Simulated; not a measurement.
MoSe2

The calculation's input:

```
crystal:
  lattice:
    - [1.6184043205, 0.9343861701, 6.1271538757]
    - [-1.6184043205, 0.9343861701, 6.1271538757]
    - [0.0, -1.8687723402, 6.1271538757]
  atoms:
    - { symbol: Mo, position: [0.6668775896, 0.6668775896, 0.6668775896] }
    - { symbol: Se, position: [0.2428569433, 0.2428569433, 0.2428569433] }
    - { symbol: Se, position: [0.4240321338, 0.4240321338, 0.4240321338] }
basis:
  ecutwfc: 420
kpoints:
  mp_grid: { grid: [12, 12, 12] }
hamiltonian:
  xc: pbesol
  pseudopotentials: { kind: paw, paw: { folder: soft_1 } }
  dispersion: d3bj
scf:
  occupations: { method: gaussian, width: 0.05 }
output:
  forces: true
  stress: true
  eigenvalues: true
  write_density: true
  write_potential: true
  elf: true
  volumetric_format: npy
```

Command:

```sh
dft run input.yaml --threads 1 --pin off --max-ram 2048MiB --backend cpu --events-out ev --progress --plain --runs-dir out
```

Below, planes, directions and counts refer to the conventional cell (a = 3.24 Å, b = 3.24 Å, c = 18.38 Å, α = 90.00°, β = 90.00°, γ = 120.00°).

Space group R3m; computed without spin polarisation; PAW files of the earlier set (soft_1).

All numbers below come from DFT PBEsol+D3(BJ), scalar-relativistic, plane waves, PAW.

**Predict the valence pseudo-density and electron localisation function between the atoms.**

Mo–Se (2.50 Å): the density is about 0.55 e/Å³ at the midpoint; the ELF is about 0.50 at the midpoint.

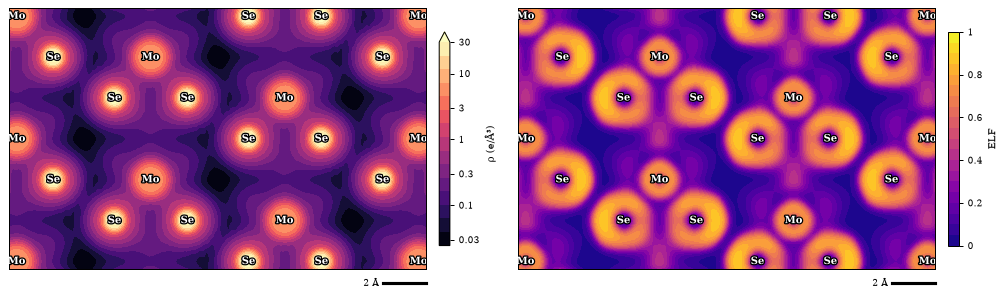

Computed valence pseudo-density and electron localisation function on the (110) plane of the conventional cell, in this order. 

The density is the valence pseudo-density of a PAW calculation; it isn't the true density close to the nuclei.

Time and hardware: the PBEsol+D3(BJ) single point behind this (3 atoms in its input) took 18 s of wall time on one thread of Intel Xeon 6975P-C (Granite Rapids), with a peak memory of 0.57 GiB. The host was shared, so the time is rough. The program was a development build.
